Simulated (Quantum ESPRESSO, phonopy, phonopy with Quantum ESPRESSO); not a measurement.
# AlP (F-43m): a volume series of phonon spectra, part 8 of 8

Wanted: mode Grüneisen parameters of AlP and a free-energy fit over volumes.

What experiment has found for this phase:
- heat capacity C_P per formula unit 42 J/mol/K and bulk modulus 86 GPa near room temperature (given in “High-Throughput Prediction of Finite-Temperature Properties using the Quasi-Harmonic Approximation”, 2016, arXiv:1603.06924)

Quantum ESPRESSO 7.5; DFT PBE, scalar-relativistic, plane waves, GBRV ultrasoft pseudopotentials.

So far. Step 24 (Lattice dynamics at this volume, V/V0 0.97): The time given is that of the 2 pw.x runs on displaced cells behind this step. Step 25 (Ground state at this cell, V/V0 1.05): The run ends at a pressure of -3.63 GPa.

The database entry behind the starting cell differs from later determinations by our own check (0.1 to 0.3 % short, probably kX units), so it need not match the best structure at ambient conditions.

### 26. Zone-centre response

In a polar crystal the Born charges and ε∞ give the long-range dipole term that a finite supercell misses. They are those of this k-mesh and were not tested on a denser one; where the gap is small they converge slowly, and the LO modes with them.

ph.in

```
phonons
 &inputph
    prefix='x',
    outdir='./tmp',
    fildyn='x.dyn',
    tr2_ph=1.0d-18,
    epsil=.true.,
 /
0.000000000 0.000000000 0.000000000
```

scf.in

```
 &control
    calculation='scf',
    prefix='x',
    outdir='./tmp',
    pseudo_dir='./pseudo',
    tprnfor=.true.,
    tstress=.true.,
 /
 &system
    ibrav=0,
    nat=2,
    ntyp=2,
    ecutwfc=40.0,
    ecutrho=240.0,
    occupations='fixed',
    nbnd=6,
 /
 &electrons
    conv_thr=1.0d-12,
    mixing_beta=0.7,
    electron_maxstep=100,
 /
ATOMIC_SPECIES
 Al     26.9815  Al.upf
 P      30.9738  P.upf
CELL_PARAMETERS angstrom
     0.000000000    2.797843174    2.797843174
     2.797843174    0.000000000    2.797843174
     2.797843174    2.797843174    0.000000000
ATOMIC_POSITIONS crystal
 Al     0.000000000   0.000000000   0.000000000
 P      0.250000000   0.250000000   0.250000000
K_POINTS automatic
 8 8 8 0 0 0
```

The run is started by

```sh
$ OMP_NUM_THREADS=1 mpirun -n 8 ph.x -nk 8 -in ph.in > ph.out
```

Log:

```text
[banner, memory and clock lines left out]
Program PHONON v.7.5

     ./tmp/x.save/

     IMPORTANT: XC functional enforced from input :
     Exchange-correlation= PBE
                           (   1   4   3   4   0   0   0)
     Any further DFT definition will be discarded
     Please, verify this is what you really want

     G-vector sticks info

     Reading collected, re-writing distributed wavefunctions in ./tmp/

     Number and degeneracy of irreps per q-point
       N         xq(1)         xq(2)         xq(3)   N irreps
[...]
freq (    1) =      -0.145910 [THz] =      -4.867030 [cm-1]
     freq (    2) =      -0.145910 [THz] =      -4.867030 [cm-1]
     freq (    3) =      -0.145910 [THz] =      -4.867030 [cm-1]
     freq (    4) =      12.064768 [THz] =     402.437341 [cm-1]
     freq (    5) =      12.064768 [THz] =     402.437341 [cm-1]
     freq (    6) =      12.064768 [THz] =     402.437341 [cm-1]
 **************************************************************************

     Mode symmetry, T_d (-43m)  point group:

     freq (   1-   3) =         -4.9  [cm-1]   --> T_2  G_15 P_4   I+R
     freq (   4-   6) =        402.4  [cm-1]   --> T_2  G_15 P_4   I+R
```

Wall time 15 s (8 MPI ranks of Arm Neoverse V2, shared host).

ε∞:

```
8.51 0.00 0.00
0.00 8.51 0.00
0.00 0.00 8.51
```

The Born charges sum to zero within 0.044 e; the rest is removed before use. Acoustic frequencies in this log differ from zero by the error of the sum rule, which ph.x does not impose.

### 27. Forces on a displaced cell

One atom (for the harmonic constants) or a pair of atoms (for the cubic ones) is moved by a few hundredths of an ångström; the forces on all atoms give a column of force constants. The threshold is tight because the forces are small.

System of this step: AlP. The cell holds 54 atoms: 27 Al and 27 P. Its edges and angles: a = 11.870 Å, b = 11.870 Å, c = 11.870 Å, α = 60.0°, β = 60.0°, γ = 60.0°. It derives from AlP, repeated 3×3×3.

disp-00001.in

```
 &control
    calculation='scf',
    prefix='x',
    outdir='./tmp',
    pseudo_dir='./pseudo',
    tprnfor=.true.,
    disk_io='none',
 /
 &system
    ibrav=0,
    nat=54,
    ntyp=2,
    ecutwfc=40.0,
    ecutrho=240.0,
    occupations='fixed',
    nbnd=110,
 /
 &electrons
    conv_thr=1.0d-11,
    mixing_beta=0.7,
    electron_maxstep=100,
 /
ATOMIC_SPECIES
 Al     26.9815  Al.upf
 P      30.9738  P.upf
CELL_PARAMETERS angstrom
     0.000000000    8.393529523    8.393529523
     8.393529523    0.000000000    8.393529523
     8.393529523    8.393529523    0.000000000
ATOMIC_POSITIONS crystal
 Al     0.001684885   0.000000000   0.000000000
 Al     0.333333333   0.000000000   0.000000000
 Al     0.666666667   0.000000000   0.000000000
 Al     0.000000000   0.333333333   0.000000000
 Al     0.333333333   0.333333333   0.000000000
 Al     0.666666667   0.333333333   0.000000000
 Al     0.000000000   0.666666667   0.000000000
 Al     0.333333333   0.666666667   0.000000000
 Al     0.666666667   0.666666667   0.000000000
 Al     0.000000000   0.000000000   0.333333333
 Al     0.333333333   0.000000000   0.333333333
 Al     0.666666667   0.000000000   0.333333333
 Al     0.000000000   0.333333333   0.333333333
 Al     0.333333333   0.333333333   0.333333333
 Al     0.666666667   0.333333333   0.333333333
 Al     0.000000000   0.666666667   0.333333333
 Al     0.333333333   0.666666667   0.333333333
 Al     0.666666667   0.666666667   0.333333333
 Al     0.000000000   0.000000000   0.666666667
 Al     0.333333333   0.000000000   0.666666667
 Al     0.666666667   0.000000000   0.666666667
 Al     0.000000000   0.333333333   0.666666667
 Al     0.333333333   0.333333333   0.666666667
 Al     0.666666667   0.333333333   0.666666667
 Al     0.000000000   0.666666667   0.666666667
 Al     0.333333333   0.666666667   0.666666667
 Al     0.666666667   0.666666667   0.666666667
 P      0.083333333   0.083333333   0.083333333
 P      0.416666667   0.083333333   0.083333333
 P      0.750000000   0.083333333   0.083333333
 P      0.083333333   0.416666667   0.083333333
 P      0.416666667   0.416666667   0.083333333
 P      0.750000000   0.416666667   0.083333333
 P      0.083333333   0.750000000   0.083333333
 P      0.416666667   0.750000000   0.083333333
 P      0.750000000   0.750000000   0.083333333
 P      0.083333333   0.083333333   0.416666667
 P      0.416666667   0.083333333   0.416666667
 P      0.750000000   0.083333333   0.416666667
 P      0.083333333   0.416666667   0.416666667
 P      0.416666667   0.416666667   0.416666667
 P      0.750000000   0.416666667   0.416666667
 P      0.083333333   0.750000000   0.416666667
 P      0.416666667   0.750000000   0.416666667
 P      0.750000000   0.750000000   0.416666667
 P      0.083333333   0.083333333   0.750000000
 P      0.416666667   0.083333333   0.750000000
 P      0.750000000   0.083333333   0.750000000
 P      0.083333333   0.416666667   0.750000000
 P      0.416666667   0.416666667   0.750000000
 P      0.750000000   0.416666667   0.750000000
 P      0.083333333   0.750000000   0.750000000
 P      0.416666667   0.750000000   0.750000000
 P      0.750000000   0.750000000   0.750000000
K_POINTS automatic
 2 2 2 0 0 0
```

The run is started by

```sh
$ OMP_NUM_THREADS=1 mpirun -n 4 pw.x -nk 4 -in disp-00001.in > disp-00001.out
```

Log:

```text
[banner, memory and clock lines left out]
Program PWSCF v.7.5

     Message from routine setup:
     using ibrav=0 with symmetry is DISCOURAGED, use correct ibrav instead

     G-vector sticks info

     bravais-lattice index     =            0
     lattice parameter (alat)  =      22.4315  a.u.
     unit-cell volume          =    7981.0579 (a.u.)^3
     number of atoms/cell      =           54
     number of atomic types    =            2
     number of electrons       =       216.00
[...]
atom    1 type  1   force =    -0.00018476   -0.00512654   -0.00512654
     atom    2 type  1   force =    -0.00017790    0.00037972    0.00037972
     atom    3 type  1   force =     0.00018170    0.00037455    0.00037455
[...]
atom   53 type  2   force =     0.00003172    0.00000914    0.00000914
     atom   54 type  2   force =     0.00000008   -0.00000993   -0.00000993

     Total force =     0.008753     Total SCF correction =     0.000001
     Message from routine punch:
     Nothing written, as per user request (disk_io='none')
[key lines of the parts left out:]
!    total energy              =    -602.51726376 Ry
convergence has been achieved in  18 iterations
```

It took 12 min on 4 MPI ranks; 48 min of CPU time.

### 28. Lattice dynamics at this volume, V/V0 1.05

This step: DFT PBE, scalar-relativistic, plane waves, GBRV ultrasoft pseudopotentials (phonopy with Quantum ESPRESSO 4.10.0 / 7.5).

Run time: 12 min. Hardware: 8 threads.

No mode is imaginary beyond numerical noise along the path. The highest zone-centre mode (no LO–TO term) moved by -5.8 % for a volume change of +5.0 %.

The time given is that of the 2 pw.x runs on displaced cells behind this step.

### 29. How the modes move with volume

This step: DFT PBE, scalar-relativistic, plane waves, GBRV ultrasoft pseudopotentials (phonopy 4.10.0).

This step gave:

```
share of modes with a negative Grüneisen parameter : 0.332
```

Mean Grüneisen, by row:

| T (K) | heat-capacity-weighted mean | root mean square |
| --- | --- | --- |
| 50 | -0.605 | 0.798 |
| 100 | -0.141 | 0.906 |
| 200 | 0.376 | 1.064 |
| 300 | 0.509 | 1.105 |
| 500 | 0.579 | 1.127 |
| 800 | 0.604 | 1.134 |

Mean mode Grueneisen parameter against wavenumber:

| wavenumber (cm⁻¹) | mean mode Grueneisen parameter |
| --- | --- |
| 8 | - |
| 40 | -0.731 |
| 56 | -0.427 |
| 88 | -0.645 |
| 120 | -0.825 |
| 152 | -0.644 |
| 168 | -0.373 |
| 200 | 0.123 |
| 232 | 0.926 |
| 248 | 0.935 |
| 281 | 0.899 |
| 313 | 0.939 |
| 329 | 0.934 |
| 361 | 1.22 |
| 393 | 1.51 |
| 425 | 1.34 |
| 441 | 1.05 |
| 473 | 1.02 |

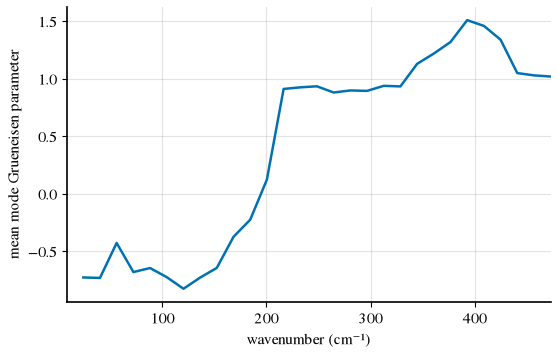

Mean mode Grueneisen parameter against wavenumber.

Volume series, by row:

```
 V/V0  V (Å³/atom)  pressure (GPa)  E - E0 (meV/atom)  gap (eV)  zero-point energy (meV/atom)  lowest on the path (cm⁻¹)  highest at Gamma without the LO-TO term (cm⁻¹)
 0.97        20.23           2.681              5.145     1.571                         56.84                          0                                           443.1
0.985        20.55           1.291              1.265     1.601                            56                          0                                             435
    1        20.86           0.004                  0      1.63                         55.17                          0                                           427.2
1.015        21.17          -1.187              1.153     1.658                         54.36                          0                                           419.6
 1.03        21.48          -2.289              4.545     1.684                         53.55                          0                                           412.2
 1.05         21.9          -3.631              12.26     1.717                         52.51                          0                                           402.6
```

The optical frequency at Gamma without the LO-TO term, mode 4 by V/V0:

| V/V0 | optical frequency at Gamma without the LO-TO term, mode 4 (cm⁻¹) |
| --- | --- |
| 0.9700 | 443 |
| 0.9850 | 435 |
| 1.0000 | 427 |
| 1.0150 | 420 |
| 1.0300 | 412 |
| 1.0500 | 403 |

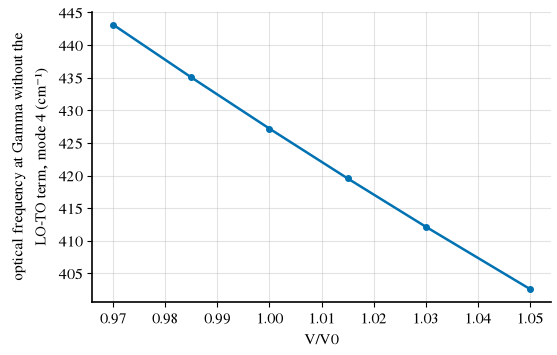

Optical frequency at Gamma without the LO-TO term, mode 4 against V/V0.

Grüneisen at points, by row:

```csv
point,branch,frequency (cm⁻¹),mode Grüneisen parameter
Γ,4,427.2,1.21
Γ,6,481.9,1.02
X,1,147.6,-1.18
X,3,352.8,1.08
X,4,390.8,1.74
X,6,398.1,0.94
U,1,145.2,-1.09
U,2,191.9,-0.45
U,3,323.1,1.14
U,4,363.9,1.2
U,5,395.6,1.65
U,6,417.9,1.49
K,1,145.2,-1.09
K,2,191.9,-0.45
K,3,323.1,1.14
K,4,363.9,1.2
K,5,395.6,1.65
K,6,417.9,1.49
L,1,111.4,-1.21
L,3,334.7,0.47
L,4,386.7,1.51
L,5,409.3,1.46
W,1,175,-0.37
W,2,178.1,-0.71
W,3,319.7,1.19
W,4,358.8,1.05
W,5,406.5,1.6
W,6,407.5,1.63
```

### 30. Free-energy fit

This step gave:

- volume expansion coefficient at 300 K: 10.97 1e-6/K
- isothermal bulk modulus at 300 K: 79.4 GPa
- C_P at 300 K: 20.82 J/mol-atom/K
- Grüneisen parameter at 300 K: 0.53

The energy (each curve on its own zero) by volume; values in meV/atom:

```
volume (Å³/atom)  static  F at 0 K  F at 300 K  F at 900 K
          20.233    5.15      7.24        7.62        10.8
          20.546    1.27      2.53        2.82         4.9
          20.858       0      0.44        0.59        1.44
          21.171    1.15      0.77        0.75        0.28
          21.484    4.55      3.36        3.13        1.28
          21.901    12.3      10.0        9.46        5.66
```

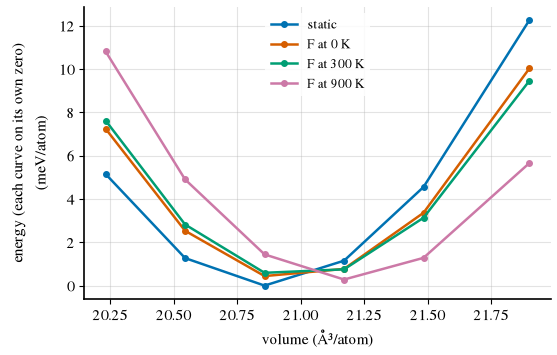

Energy (each curve on its own zero), plotted against volume.

Phonopy-qha, vinet fit of F(V) at each temperature; no electronic free energy. Qha vinet, by row:

```csv
T (K),fitted volume (Å³/atom),alpha_V (1e-6/K),B_T (GPa),C_P (J/mol-atom/K),Grueneisen
100,20.97,-0.75,80.92,8.56,-0.08903
150,20.97,3.13,80.63,13.54,0.2348
200,20.97,6.69,80.26,17.05,0.3976
250,20.98,9.22,79.84,19.33,0.4819
300,20.99,10.97,79.4,20.82,0.5302
350,21,12.21,78.96,21.82,0.5605
400,21.02,13.12,78.5,22.52,0.581
450,21.03,13.82,78.05,23.02,0.5957
500,21.05,14.38,77.59,23.4,0.6069
550,21.06,14.83,77.14,23.69,0.6157
600,21.08,15.22,76.68,23.92,0.623
650,21.09,15.56,76.23,24.11,0.6291
700,21.11,15.86,75.78,24.26,0.6345
750,21.13,16.13,75.33,24.38,0.6392
800,21.14,16.39,74.88,24.49,0.6435
850,21.16,16.62,74.44,24.58,0.6474
```

Table of volume expansion coefficient, phonopy-qha, Vinet by temperature:

```
temperature (K)  volume expansion coefficient, phonopy-qha, Vinet (1e-6/K)
            100                                                      -0.75
            200                                                       6.69
            300                                                       11.0
            400                                                       13.1
            500                                                       14.4
            600                                                       15.2
            700                                                       15.9
            800                                                       16.4
```

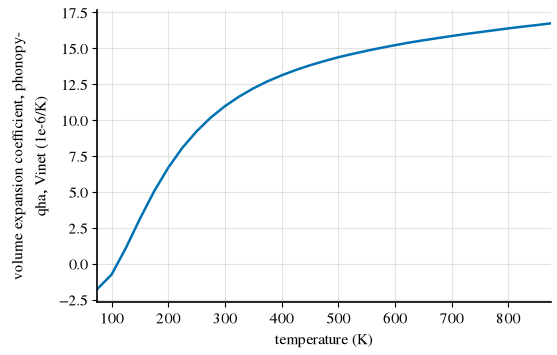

Volume expansion coefficient, phonopy-qha, Vinet, plotted against temperature.

The fit gives a volume expansion of 11.0 × 10⁻⁶/K at 300 K.

### 31. Outcome

```json
{
  "volume expansion coefficient at 300 K": "10.97 1e-6/K",
  "isothermal bulk modulus at 300 K": "79.4 GPa",
  "C_P at 300 K": "20.82 J/mol-atom/K",
  "Grüneisen parameter at 300 K": "0.53",
  "mean mode Grüneisen parameter at 300 K": "0.509"
}
```

Near room temperature AlP expands by 11.0 × 10⁻⁶/K in volume by PBE, with C_P = 20.8 J/(mol K) per mole of atoms and B_T = 79.4 GPa. At low temperature the volume shrinks on warming, because modes with negative Grüneisen parameters outweigh the rest; the coefficient turns positive near 110 K. C_P at room temperature is 83 % of the classical 3R an atom, so the stiffest modes are still partly frozen out. A measured bulk modulus near room temperature is 86 GPa (arXiv:1603.06924); the calculated 79.4 GPa differs by -8 %. The table does not say whether its value is isothermal or adiabatic. A measured heat capacity per formula unit near room temperature is 42 J/mol/K (arXiv:1603.06924); the calculated 41.6 J/mol/K differs by -1 %. The heat-capacity-weighted Grüneisen parameter goes from -0.605 at 50 K to 0.604 at 800 K; 33 % of the modes stiffen on expansion. Weighting γ by the density of states and each mode's heat capacity at 300 K, the lowest third of the frequency range (cuts at 160 and 320 cm⁻¹) pulls the cell inward, while the rest pushes it outward. Among the labelled points γ is largest for branch 4 at X (391 cm⁻¹, 1.7) and most negative for branch 1 at L (111 cm⁻¹, -1.2). The supercell is 9.7 Å across at its narrowest and was not tested against a larger one: only its own wavevectors are exact, and acoustic branches between them, with the entropy at low temperature, can be off.

[Logs are printed without paths, hosts, clocks, repeated set-up lines and the standing remarks that a program may print on its own settings, such as how far it seeks lower states.]

[Hosts, paths, dates, database ids (printed as entryN), source tags and the programs' standing remarks are cut or masked in the printed files.]

[A step with changed settings may run another functional than the one named; its input shows which.]

[Of the runs on displaced cells, only some may be shown.]
